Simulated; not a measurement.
# Neighbours in CuSe₂, shell by shell

CuSe₂ (space group Pa3̄, No. 205); a = 6.169 Å. Cell and atoms were relaxed with PBE.

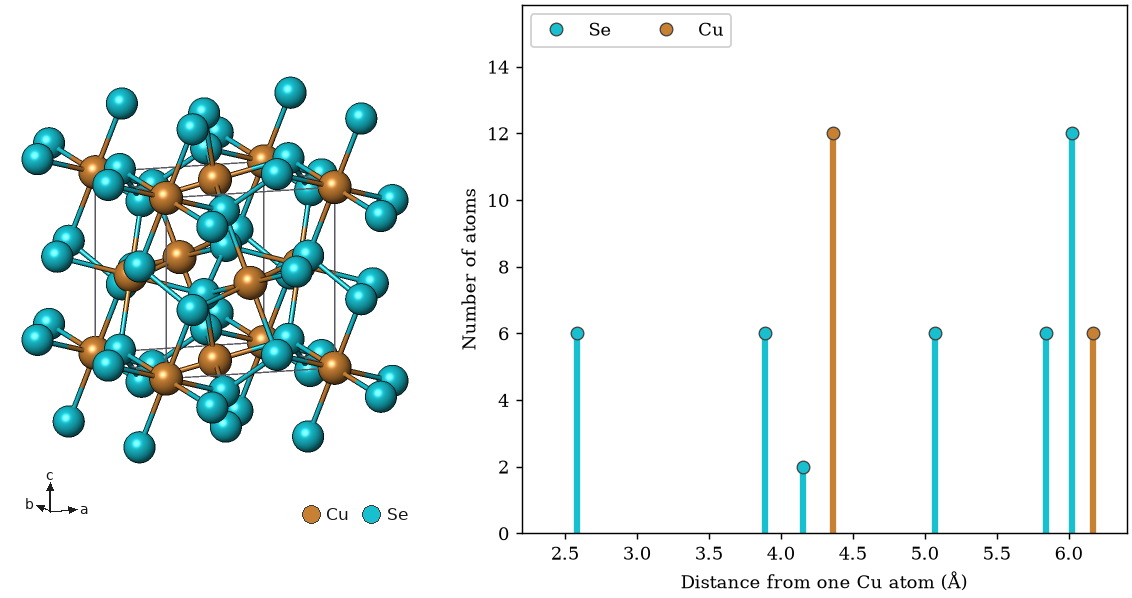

Counting outward from one Cu, the atoms come in shells: 6 Se at 2.59 Å, 6 Se at 3.89 Å, 2 Se at 4.16 Å and 12 Cu at 4.36 Å. These are the distances at which a pair distribution function of the crystal peaks. The nearest other Cu atoms lie 4.36 Å away, 1.69 times as far as the first shell.

```
distance (Å)  element  atoms
       2.588       Se      6
       3.892       Se      6
       4.156       Se      2
       4.362       Cu     12
       5.072       Se      6
       5.846       Se      6
       6.025       Se     12
       6.169       Cu      6
```

The structure is taken as given: this run doesn't tell whether it is the form that the compound takes at room conditions.

Measured cost: 53 s on 4 threads of Arm Neoverse V2, shared host (cell relaxation, PBE, CuSe2, 12 atoms, k-mesh 6×6×6, cutoff 420 eV).
